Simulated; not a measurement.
Molecular dynamics, with input and output: CH3AlBrF (part 1 of 2)

CH3AlBrF, computed with RKS PBE/6-31G*.

The geometry comes from this level: PBE0-D4/def2-TZVP. Figures and captions count atoms from 1; the log counts them from 0 in places.

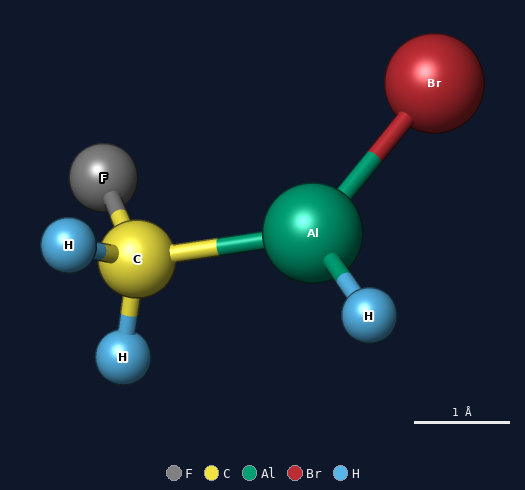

*The structure as given in the input (ball-and-stick view, seen at a tilt). Sticks mark near contacts.*

Bond lengths as drawn: Al–Br 2.25 Å, Al–C 1.98 Å, Al–H 1.58 Å, C–F 1.39 Å and C–H 1.10 Å.

**Summary**

- outcome: finished
- mean temperature over the second half: 213 K
- trajectory: 30 steps, 15 fs
- ensemble: nvt_langevin
- temperature in the input: 300 K
- time step: 0.5 fs
- potential energy (last step): −80419.8544 eV
- SCF solution under orbital rotations (last step): stable
- largest force (length of the vector) (last step): 1.905 eV/Å
- dipole moment (last step): 2.47 D
- hardware: 2 threads of INTEL XEON PLATINUM @ 2.30GHz, 23 GiB of memory available, shared host
- wall time: 23 s (CPU time 44 s)
- peak memory: 0.14 GiB

So short a trajectory is not equilibrated. The logged temperature at the start can lie below the typed one, since it is counted over all degrees of freedom.

**Input**
```yaml
crystal:
  periodic: [false, false, false]
  atoms:
    - {symbol: F, position_ang: [-0.869801, 1.546967, 0.579166]}
    - {symbol: C, position_ang: [0.096913, 0.559599, 0.735875]}
    - {symbol: Al, position_ang: [0.096562, -0.766410, -0.729164]}
    - {symbol: Br, position_ang: [-1.386534, -0.559293, -2.406856]}
    - {symbol: H, position_ang: [-0.070889, 0.069199, 1.704603]}
    - {symbol: H, position_ang: [1.076229, 1.051204, 0.815454]}
    - {symbol: H, position_ang: [1.118621, -1.969364, -0.744778]}
basis:
  gaussian: {orbitals: "6-31G*"}
hamiltonian: {xc: {name: PBE}}
md: {timestep: 0.5 fs, n_steps: 30, ensemble: nvt_langevin, temperature: 300, initial_velocities: maxwell_boltzmann, friction: 0.01, seed: 649}
```

Run as:
```bash
dft run in.yaml --threads 2 --pin off --events-out ev --progress --plain --max-ram 4352MiB
```

**Output**
```
Functional definition: PBE
  name "PBE"
  cite "Perdew, Burke & Ernzerhof, Phys. Rev. Lett. 77, 3865 (1996) doi:10.1103/PhysRevLett.77.3865"
  parent pbe
  parameter kappa = 0.804
  parameter beta = 0.06672455060314922
  exchange = pbe_x(kappa = kappa, mu = beta*pi^2/3)
  correlation = pbe_c(beta = beta)
985 factors; their error is unknown
mean field evaluation 1: about -80416.3393 eV, gradient 3.9e1 eV
mean field evaluation 2: about -80412.2612 eV, gradient 5.3e1 eV
mean field evaluation 4: about -80420.0277 eV, gradient 2.4e0 eV
mean field evaluation 8: about -80419.9997 eV, gradient 1.9e-1 eV
mean field evaluation 16: about -80419.9998 eV, gradient 2.6e-5 eV
mean field -80419.99979936 eV, -2955.3804819930 hartree, gradient 2.6e-5 eV, S^2 0.000000; 0 other end points of the search recorded, 0 dependent functions left out
the calculation of the forces begins
reference -80419.99983669 eV, -2955.3804833648 hartree; 33, 33 occupied and 57, 57 virtual orbitals, 985 factors
md step     0: t =     0.00 fs  T =   257.1 K  F+E_penalty+E_count = -80419.99979936 eV  E_kin = 0.232668 eV  (25 SCF iters)
these checks for a lower state are left out or cut short: starts, cluster_reference, orbital_swaps, neighbouring_geometries, increment
985 factors; their error is unknown
mean field -80419.99860327 eV, -2955.3804380372 hartree, gradient 2.0e-5 eV, S^2 0.000000; 0 other end points of the search recorded, 0 dependent functions left out
the calculation of the forces begins
reference -80419.99864061 eV, -2955.3804394094 hartree; 33, 33 occupied and 57, 57 virtual orbitals, 985 factors
md step     1: t =     0.50 fs  T =   253.2 K  F+E_penalty+E_count = -80419.99860327 eV  E_kin = 0.229081 eV  (28 SCF iters)
[... from here on the SCF iterations and repeated set-up lines of each step are left out, up to the last step ...]
md step     2: t =     1.00 fs  T =   264.2 K  F+E_penalty+E_count = -80419.98762626 eV  E_kin = 0.239083 eV  (28 SCF iters)
md step     3: t =     1.50 fs  T =   248.6 K  F+E_penalty+E_count = -80419.96732606 eV  E_kin = 0.224927 eV  (28 SCF iters)
md step     4: t =     2.00 fs  T =   229.0 K  F+E_penalty+E_count = -80419.94235430 eV  E_kin = 0.207212 eV  (28 SCF iters)
md step     5: t =     2.50 fs  T =   203.1 K  F+E_penalty+E_count = -80419.91790452 eV  E_kin = 0.183778 eV  (29 SCF iters)
md step     6: t =     3.00 fs  T =   195.7 K  F+E_penalty+E_count = -80419.89743853 eV  E_kin = 0.177107 eV  (29 SCF iters)
md step     7: t =     3.50 fs  T =   187.2 K  F+E_penalty+E_count = -80419.88579198 eV  E_kin = 0.169394 eV  (30 SCF iters)
md step     8: t =     4.00 fs  T =   190.2 K  F+E_penalty+E_count = -80419.88588069 eV  E_kin = 0.172121 eV  (30 SCF iters)
md step     9: t =     4.50 fs  T =   208.4 K  F+E_penalty+E_count = -80419.89625167 eV  E_kin = 0.188541 eV  (29 SCF iters)
md step    10: t =     5.00 fs  T =   213.8 K  F+E_penalty+E_count = -80419.91316472 eV  E_kin = 0.193427 eV  (29 SCF iters)
md step    11: t =     5.50 fs  T =   223.0 K  F+E_penalty+E_count = -80419.93230432 eV  E_kin = 0.201795 eV  (29 SCF iters)
md step    12: t =     6.00 fs  T =   242.7 K  F+E_penalty+E_count = -80419.94988860 eV  E_kin = 0.219558 eV  (28 SCF iters)
md step    13: t =     6.50 fs  T =   258.1 K  F+E_penalty+E_count = -80419.96209860 eV  E_kin = 0.233576 eV  (28 SCF iters)
md step    14: t =     7.00 fs  T =   260.2 K  F+E_penalty+E_count = -80419.96615799 eV  E_kin = 0.235407 eV  (28 SCF iters)
md step    15: t =     7.50 fs  T =   260.2 K  F+E_penalty+E_count = -80419.96022544 eV  E_kin = 0.235418 eV  (27 SCF iters)
md step    16: t =     8.00 fs  T =   254.9 K  F+E_penalty+E_count = -80419.94571196 eV  E_kin = 0.230657 eV  (27 SCF iters)
md step    17: t =     8.50 fs  T =   230.7 K  F+E_penalty+E_count = -80419.92715809 eV  E_kin = 0.208776 eV  (26 SCF iters)
md step    18: t =     9.00 fs  T =   211.9 K  F+E_penalty+E_count = -80419.90969592 eV  E_kin = 0.191730 eV  (28 SCF iters)
md step    19: t =     9.50 fs  T =   197.0 K  F+E_penalty+E_count = -80419.89861115 eV  E_kin = 0.178224 eV  (28 SCF iters)
md step    20: t =    10.00 fs  T =   194.0 K  F+E_penalty+E_count = -80419.89647361 eV  E_kin = 0.175557 eV  (28 SCF iters)
md step    21: t =    10.50 fs  T =   231.9 K  F+E_penalty+E_count = -80419.90205729 eV  E_kin = 0.209826 eV  (28 SCF iters)
md step    22: t =    11.00 fs  T =   263.1 K  F+E_penalty+E_count = -80419.90819266 eV  E_kin = 0.238026 eV  (29 SCF iters)
md step    23: t =    11.50 fs  T =   233.6 K  F+E_penalty+E_count = -80419.91085048 eV  E_kin = 0.211392 eV  (29 SCF iters)
md step    24: t =    12.00 fs  T =   224.7 K  F+E_penalty+E_count = -80419.90828741 eV  E_kin = 0.203321 eV  (30 SCF iters)
md step    25: t =    12.50 fs  T =   220.7 K  F+E_penalty+E_count = -80419.89903653 eV  E_kin = 0.199717 eV  (29 SCF iters)
md step    26: t =    13.00 fs  T =   210.0 K  F+E_penalty+E_count = -80419.88496956 eV  E_kin = 0.190035 eV  (29 SCF iters)
md step    27: t =    13.50 fs  T =   182.4 K  F+E_penalty+E_count = -80419.86963767 eV  E_kin = 0.165047 eV  (29 SCF iters)
md step    28: t =    14.00 fs  T =   152.5 K  F+E_penalty+E_count = -80419.85866322 eV  E_kin = 0.137964 eV  (30 SCF iters)
md step    29: t =    14.50 fs  T =   164.3 K  F+E_penalty+E_count = -80419.85351395 eV  E_kin = 0.148706 eV  (29 SCF iters)
these checks for a lower state are left out or cut short: starts, cluster_reference, orbital_swaps, neighbouring_geometries, increment
985 factors; their error is unknown
mean field -80419.85440063 eV, -2955.3751386880 hartree, gradient 2.7e-5 eV, S^2 0.000000; 0 other end points of the search recorded, 0 dependent functions left out
the calculation of the forces begins
reference -80419.85443823 eV, -2955.3751400699 hartree; 33, 33 occupied and 57, 57 virtual orbitals, 985 factors
985 factors; their error is unknown
mean field evaluation 256: about -80419.8544 eV, gradient 1.9e-2 eV
mean field -80419.85440063 eV, -2955.3751386880 hartree, gradient 2.7e-5 eV, S^2 0.000000; 1 other end points of the search recorded, 0 dependent functions left out
the calculation of the forces begins
reference -80419.85443823 eV, -2955.3751400699 hartree; 33, 33 occupied and 57, 57 virtual orbitals, 985 factors
md step    30: t =    15.00 fs  T =   169.6 K  F+E_penalty+E_count = -80419.85440063 eV  E_kin = 0.153456 eV  (27 SCF iters)
```

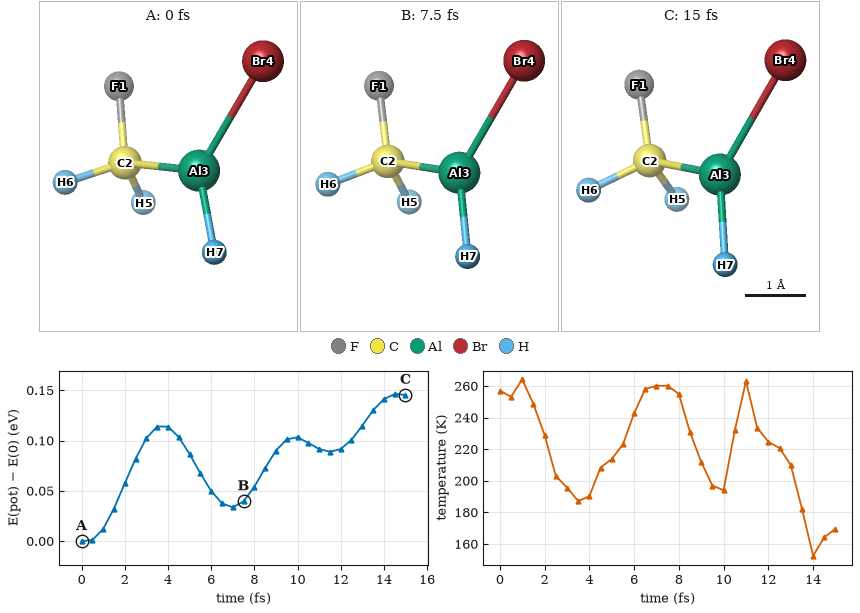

*Frames of the molecular dynamics (ball-and-stick, seen at a tilt) above the curves, on which the letters mark them.*

The trajectory kept here has 31 frames over 15 fs. The temperature starts at 257 K, ranges from 152 to 264 K and averages 213 K over the second half. The potential energy ends 0.145 eV above its first value. After an unweighted best fit of the last frame on the first, the root-mean-square displacement is 0.12 Å.

```
Total energy: -80419.85443823 eV, -2955.3751400699 hartree
Atom 0 at    -0.866696     1.567611     0.577688 Å, force     0.042455     0.093329    -0.191837 eV/Å
Atom 1 at     0.011276     0.504441     0.737360 Å, force     0.734711    -0.373236     1.717816 eV/Å
Atom 2 at     0.128087    -0.840884    -0.701872 Å, force     0.289525    -0.360318    -0.415667 eV/Å
Atom 3 at    -1.397884    -0.544025    -2.419104 Å, force     0.371017    -0.233390     0.272631 eV/Å
Atom 4 at    -0.316181    -0.075432     1.691822 Å, force     0.446383     0.586373    -0.933995 eV/Å
Atom 5 at     1.071903     0.891614     0.999339 Å, force    -1.141761    -0.302683    -0.280535 eV/Å
Atom 6 at     1.306986    -2.042203    -0.600877 Å, force    -0.742331     0.589926    -0.168414 eV/Å
Dipole moment:     0.350388    -0.208914     0.312686 e Å
```

**Trajectory as extended XYZ (Å, eV, eV/Å), 31 frames, from step=0 to step=30**
```
7
Properties=species:S:1:pos:R:3:forces:R:3 step=0 time_fs=0.0 energy=-80419.99980 temperature=257.1
F    -0.8698    1.5470    0.5792   -0.3931   0.3681  -0.1005
C     0.0969    0.5596    0.7359   -0.0846   0.0109  -0.0964
Al    0.0966   -0.7664   -0.7292    0.0874  -0.0047   0.1059
Br   -1.3865   -0.5593   -2.4069   -0.2240   0.0190  -0.2667
H    -0.0709    0.0692    1.7046    0.0190  -0.2489   0.3560
H     1.0762    1.0512    0.8155    0.4220   0.0958   0.0435
H     1.1186   -1.9694   -0.7448    0.1734  -0.2402  -0.0418
7
Properties=species:S:1:pos:R:3:forces:R:3 step=1 time_fs=0.5 energy=-80419.99860 temperature=253.2
F    -0.8685    1.5473    0.5798   -0.4130   0.3585  -0.0980
C     0.0940    0.5567    0.7334    0.2640   0.1616   0.1115
Al    0.0974   -0.7686   -0.7275   -0.0336   0.1281   0.0429
Br   -1.3868   -0.5583   -2.4073   -0.2015   0.0088  -0.2422
H    -0.0773    0.0578    1.7040    0.0541  -0.1483   0.2131
H     1.0845    1.0563    0.8216    0.0491  -0.1321   0.0170
H     1.1174   -1.9571   -0.7409    0.2809  -0.3766  -0.0443
7
Properties=species:S:1:pos:R:3:forces:R:3 step=2 time_fs=1.0 energy=-80419.98763 temperature=264.2
F    -0.8673    1.5476    0.5804   -0.4264   0.3452  -0.0933
C     0.0908    0.5537    0.7312    0.5907   0.2860   0.3516
Al    0.0984   -0.7708   -0.7258   -0.1624   0.2653  -0.0171
Br   -1.3870   -0.5573   -2.4078   -0.1780  -0.0013  -0.2173
H    -0.0839    0.0461    1.7051    0.0955  -0.0275   0.0352
H     1.0936    1.0612    0.8277   -0.3136  -0.3512  -0.0127
H     1.1158   -1.9454   -0.7367    0.3942  -0.5165  -0.0464
7
Properties=species:S:1:pos:R:3:forces:R:3 step=3 time_fs=1.5 energy=-80419.96733 temperature=248.6
F    -0.8662    1.5481    0.5808   -0.4352   0.3277  -0.0874
C     0.0874    0.5507    0.7292    0.8793   0.3942   0.5871
Al    0.0994   -0.7731   -0.7241   -0.2888   0.3960  -0.0743
Br   -1.3872   -0.5563   -2.4082   -0.1545  -0.0113  -0.1930
H    -0.0906    0.0346    1.7068    0.1334   0.0916  -0.1386
H     1.1024    1.0655    0.8344   -0.6383  -0.5484  -0.0458
H     1.1143   -1.9351   -0.7318    0.5041  -0.6497  -0.0481
7
Properties=species:S:1:pos:R:3:forces:R:3 step=4 time_fs=2.0 energy=-80419.94235 temperature=229.0
F    -0.8653    1.5486    0.5809   -0.4481   0.3104  -0.0804
C     0.0837    0.5478    0.7275    1.1292   0.4958   0.7656
Al    0.1006   -0.7755   -0.7225   -0.3974   0.5074  -0.1295
Br   -1.3874   -0.5554   -2.4086   -0.1304  -0.0217  -0.1684
H    -0.0965    0.0239    1.7070    0.1547   0.1831  -0.2561
H     1.1095    1.0694    0.8416   -0.9033  -0.7153  -0.0821
H     1.1147   -1.9264   -0.7272    0.5954  -0.7597  -0.0491
7
Properties=species:S:1:pos:R:3:forces:R:3 step=5 time_fs=2.5 energy=-80419.91790 temperature=203.1
F    -0.8643    1.5492    0.5810   -0.4623   0.2949  -0.0734
C     0.0800    0.5449    0.7259    1.3258   0.5726   0.9130
Al    0.1018   -0.7780   -0.7211   -0.4823   0.5905  -0.1806
Br   -1.3878   -0.5544   -2.4089   -0.1061  -0.0324  -0.1441
H    -0.1015    0.0145    1.7069    0.1629   0.2556  -0.3450
H     1.1147    1.0716    0.8490   -1.0998  -0.8419  -0.1198
H     1.1173   -1.9192   -0.7224    0.6618  -0.8393  -0.0502
7
Properties=species:S:1:pos:R:3:forces:R:3 step=6 time_fs=3.0 energy=-80419.89744 temperature=195.7
F    -0.8631    1.5498    0.5811   -0.4819   0.2848  -0.0700
C     0.0764    0.5420    0.7243    1.4665   0.6194   1.0647
Al    0.1028   -0.7803   -0.7198   -0.5344   0.6349  -0.2299
Br   -1.3882   -0.5536   -2.4093   -0.0834  -0.0430  -0.1213
H    -0.1059    0.0059    1.7072    0.1640   0.3177  -0.4317
H     1.1171    1.0721    0.8571   -1.2277  -0.9314  -0.1608
H     1.1219   -1.9137   -0.7176    0.6969  -0.8823  -0.0510
7
Properties=species:S:1:pos:R:3:forces:R:3 step=7 time_fs=3.5 energy=-80419.88579 temperature=187.2
F    -0.8619    1.5501    0.5811   -0.5053   0.2783  -0.0714
C     0.0732    0.5391    0.7227    1.5427   0.6583   1.1724
Al    0.1036   -0.7826   -0.7183   -0.5575   0.6440  -0.2817
Br   -1.3885   -0.5527   -2.4098   -0.0605  -0.0536  -0.0981
H    -0.1103   -0.0012    1.7057    0.1547   0.3472  -0.4705
H     1.1159    1.0710    0.8657   -1.2764  -0.9816  -0.1989
H     1.1278   -1.9105   -0.7126    0.7023  -0.8925  -0.0518
7
Properties=species:S:1:pos:R:3:forces:R:3 step=8 time_fs=4.0 energy=-80419.88588 temperature=190.2
F    -0.8609    1.5503    0.5809   -0.5281   0.2797  -0.0771
C     0.0704    0.5363    0.7213    1.5642   0.6871   1.2087
Al    0.1045   -0.7851   -0.7166   -0.5503   0.6159  -0.3348
Br   -1.3887   -0.5519   -2.4103   -0.0361  -0.0644  -0.0734
H    -0.1148   -0.0063    1.7017    0.1331   0.3346  -0.4415
H     1.1119    1.0671    0.8737   -1.2569  -0.9871  -0.2290
H     1.1353   -1.9099   -0.7073    0.6741  -0.8658  -0.0529
```

Hardware: 2 threads of Intel Xeon Platinum 8581C. The machine was shared with other jobs. The program was a development build.
